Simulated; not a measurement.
# Single-point calculation, with input and output: P

System: P (Cmce, 4 atoms in the cell).
Method: DFT r2SCAN, scalar-relativistic, plane waves, PAW, no spin polarisation.

The structure derives from an entry of the Crystallography Open Database. Figures and captions count atoms from 1; the log counts them from 0 in places.

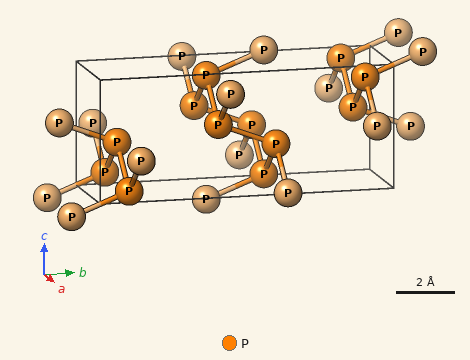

*The structure (ball-and-stick view of the cell 2 times as large as that of the calculation, set on its symmetry axes, seen slightly off an axis; neighbours outside the cell are drawn fainter). An atom can appear more than once, as a periodic image.*

**Input**
```yaml
crystal:
  lattice:
    - [1.655, -5.25, 0.0]
    - [1.655, 5.25, 0.0]
    - [0.0, 0.0, 4.38]
  atoms:
    - { symbol: P, position: [0.098, 0.902, 0.91] }
    - { symbol: P, position: [0.598, 0.402, 0.59] }
    - { symbol: P, position: [0.902, 0.098, 0.09] }
    - { symbol: P, position: [0.402, 0.598, 0.41] }
basis:
  ecutwfc: 500
kpoints:
  mp_grid: { grid: [6, 6, 4] }
hamiltonian:
  xc: r2scan
scf:
  occupations: { method: gaussian, width: 0.1 }
output:
  forces: true
  stress: true
  eigenvalues: true
```

Machine: 2 threads of Intel Xeon (Granite Rapids), 32 GiB of memory available, shared host.

Launch command:
```bash
dft run input.yaml --threads 2 --pin off --max-ram 5120MiB --backend cpu --events-out ev --progress --plain --runs-dir out
```

**Output**
```
Engine: dft, x86_64-unknown-linux-gnu
Pseudopotentials: kind: paw
Pseudopotential: P, paw, valence charge 5, recommended cutoff 500 eV (meta_gga), P.paw
Functional definition: r2SCAN
  parameter k0 = 0.174
  parameter k1 = 0.065
  parameter a1 = 4.9479
  exchange = r2scan_x(k0 = k0, k1 = k1, a1 = a1)
  correlation = r2scan_c
Crystal: 4 atoms, lattice volume = 76.113 Å³
Basis set: ecut = 500 eV, 1887 PW (Γ), exchange–correlation on 180×180×128 points (64 copies of the dense FFT grid, shifted against one another)
Bands: 14, of which v1, the nominal top of the filled ones, is band 10 counted from 1 (9 counted from 0)
Symmetry: 8 space group operations
Space group: Cmce (ITA 64), of the structure as read, at distance tolerance 4.2e-5 Å
k-points: 39 of 144
Non-local potential: P, projectors of the file, l = 0: 2, l = 1: 2, l = 2: 2
PAW form: soft (Blöchl's): semilocal exchange-correlation on the pseudo side does not see the compensation charge
PAW frozen core: P, regenerated for the run's functional (the file was generated under x = pbe(κ = 0.804, μ = 0.2195149727645171), c = pbe(β = 0.06672455060314922))
PAW one-centre angular grid: P, 302 points (default); XC on 160 Gauss nodes
Initial density: superposition of atomic densities (neutral atoms: chi_scale 0, normalization atom), corrected by the library's trained network
Initial wavefunctions: pseudopotential atomic-orbital guess
Functional: x = r2scan, c = r2scan; τ floored in thin density (d = 2e-4 eV/Å³)
SCF iter   1: F=—  HF=-3036.499930 eV  |F-HF|=—  |Δ(HF+E_count)|=         —  Δρ=4.61e-3  dr2=1.55e-2  dr2_τ=4.09e-2  ethr=1.77e-3  ⟨swp⟩=7.5  Hψ=4094  notcnv=0
preconditioner: auto → none  [insulator: Δε(μ)=0.182 eV  Ē_g=9.733 eV  σ=0.100 eV  W_gap=0.80  n_scr=12 (ndim 8)  ℏωp=19.0 eV  f_vac=0.000  D(μ)=0.07/eV (n_scr^D=0)  ε∞_Penn≈4.8]
SCF iter   2: F=—  HF=-3036.539509 eV  |F-HF|=—  |Δ(HF+E_count)|=   3.96e-2  Δρ=2.43e-3  dr2=2.97e-3  dr2_τ=1.09e-4  ethr=7.76e-5  ⟨swp⟩=2.1  Hψ=1409  notcnv=0
SCF iter   3: F=—  HF=-3036.539655 eV  |F-HF|=—  |Δ(HF+E_count)|=   1.47e-4  Δρ=1.09e-3  dr2=7.06e-4  dr2_τ=1.75e-5  ethr=1.48e-5  ⟨swp⟩=2.1  Hψ=830  notcnv=0
SCF iter   4: F=—  HF=-3036.539700 eV  |F-HF|=—  |Δ(HF+E_count)|=   4.43e-5  Δρ=2.25e-4  dr2=5.10e-5  dr2_τ=1.61e-6  ethr=3.53e-6  ⟨swp⟩=2.1  Hψ=847  notcnv=0
SCF iter   5: F=—  HF=-3036.539702 eV  |F-HF|=—  |Δ(HF+E_count)|=   2.28e-6  Δρ=4.68e-5  dr2=1.25e-6  dr2_τ=5.18e-8  ethr=2.55e-7  ⟨swp⟩=2.9  Hψ=1155  notcnv=0
SCF iter   6: F=-3036.539703 eV  HF=-3036.539703 eV  |F-HF|=3.64e-8  |Δ(HF+E_count)|=   7.21e-7  Δρ=8.47e-6  dr2=3.14e-8  dr2_τ=1.37e-9  ethr=5.00e-10  ⟨swp⟩=6.2  Hψ=3603  notcnv=0
SCF 1 converged in 6 iterations: F = -3036.539703 eV  dr2 = 3.14e-8
  greatest PAW one-centre occupation: 0.803 electrons in one spin orbital (limit 2), on the P atom at site 3 (counted from 0), in its partial waves of l = 0
SCF converged after 6 iterations
Free energy (F): -3036.539703 eV
Harris-Foulkes:  -3036.539703 eV  (|F-HF|=3.64e-8)
Internal energy: -3036.539440 eV  (E = F + TS)
E sigma→0 (E₀):  -3036.539572 eV
Entropy (-TS):   -0.000262 eV (-0.066 meV/atom)
Fermi energy:    7.875212 eV
--- Per-component energies (eV) ---
  E_band       = 5.724680
  E_kinetic    = 284.265427
  E_local      = -303.385490  (includes V_loc(G=0)·N_el)
  E_nonlocal   = 133.749178
  E_hartree    = 86.356264
  E_xc         = -234.613745
  E_vxc        = -262.214485  (∫ρ·V_xc dr)
  E_paw        = -2303.245983  (= ΣΔE_a)
  E_vpaw       = -31.478971  (= ΣTr[D̂ρ^β])
  E_aug_tail   = 0.000002  (compensation charges beyond the density's cutoff)
  E_vtau       = 12.077996  (kinetic-family band-sum trace: ∫τ·v_τ [+ j·A + Jᵃ·Aᵃ] dr)
  E_ewald      = -699.301725
  E_core_change = -0.363369  (= ΣΔE_core)
  E_smearing   = -0.000262  (= −TS)
  E_closure    = 0.000000  (closes the sum)
  Σ components = -3036.539703   (vs F -3036.539703, Δ=0.00e0)
--- Forces (eV/Å), atoms counted from 1 ---
  atom   1  P      0.00000000    -0.37599863     0.63920247
  atom   2  P      0.00000000    -0.37599863    -0.63920247
  atom   3  P     -0.00000000     0.37599863    -0.63920247
  atom   4  P      0.00000000     0.37599863     0.63920247
  max |Σ_I F_I| component: 1.11e-16 eV/Å
--- Stress (GPa, compression-positive) ---
        3.818767       0.000000       0.000000
        0.000000       4.944919       0.000000
        0.000000       0.000000       6.452784
  P = ⅓ Tr σ = 5.0722 GPa (50.722 kbar)
--- Band table (eV; the first three rows and the last of 39) ---
  k-point 0: bands = ["-9.4318", "-6.2403", "-2.6127", "0.1779", "2.4380", "2.7590", "2.9880", "4.4113", "4.7413", "6.3262", "8.4007", "8.4985", "9.4055", "10.7173"]
  k-point 1: bands = ["-9.0673", "-6.8228", "-2.5348", "-0.2310", "2.0511", "3.0205", "3.7164", "4.2316", "4.6671", "6.3914", "8.7093", "9.0065", "10.3006", "10.4782"]
  k-point 2: bands = ["-8.0637", "-8.0637", "-1.6355", "-1.6355", "2.8051", "2.8051", "3.6585", "3.6585", "5.9840", "5.9840", "9.0862", "9.0862", "10.5164", "10.5164"]
  k-point 38: bands = ["-7.9791", "-7.9791", "-2.3418", "-2.3418", "3.6215", "3.6215", "4.8178", "4.8178", "5.6954", "5.6954", "9.0321", "9.0321", "10.7627", "10.7627"]
```

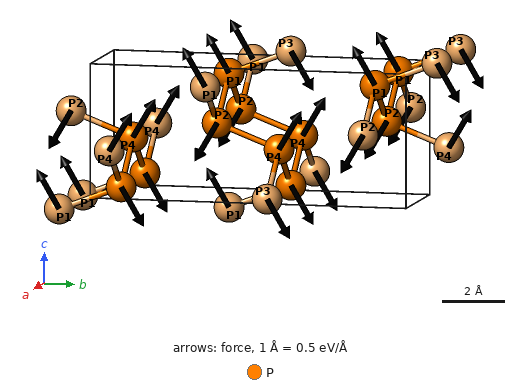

*Forces on the atoms as black arrows (ball-and-stick view of the cell 2 times as large as that of the calculation, set on its symmetry axes, seen at an oblique angle; neighbours outside the cell are drawn fainter; atoms are numbered from 1 in the order of the input).*

The largest act on all 4 P atoms (0.74 eV/Å). The geometry is not a stationary point of this energy.

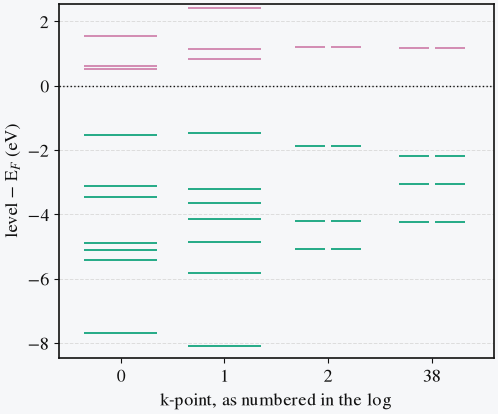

*Kohn–Sham levels near the Fermi level (dotted) at the few k-points that the log prints; levels within 0.02 eV of each other stand side by side.*

Among these points the highest filled and lowest empty levels are 2.01 eV apart; the gap on the full mesh, 0.21 eV, has an edge at a point that isn't printed.

**Summary**

| quantity | value |
| --- | --- |
| outcome | converged |
| space group (tolerance 0.01 Å) | Cmce (64) |
| electrons treated | 20 |
| free energy | −3036.5397 eV |
| Fermi energy | 7.875 eV |
| gap on the k-point mesh | 0.21 eV |
| pressure | 5.07 GPa |
| largest force (length of the vector) | 0.742 eV/Å |
| wall time | 1.9 s (CPU time 3.5 s) |
| peak memory | 0.69 GiB |

The cell is under a pressure of 5.1 GPa at this level, so it is not at its equilibrium volume.
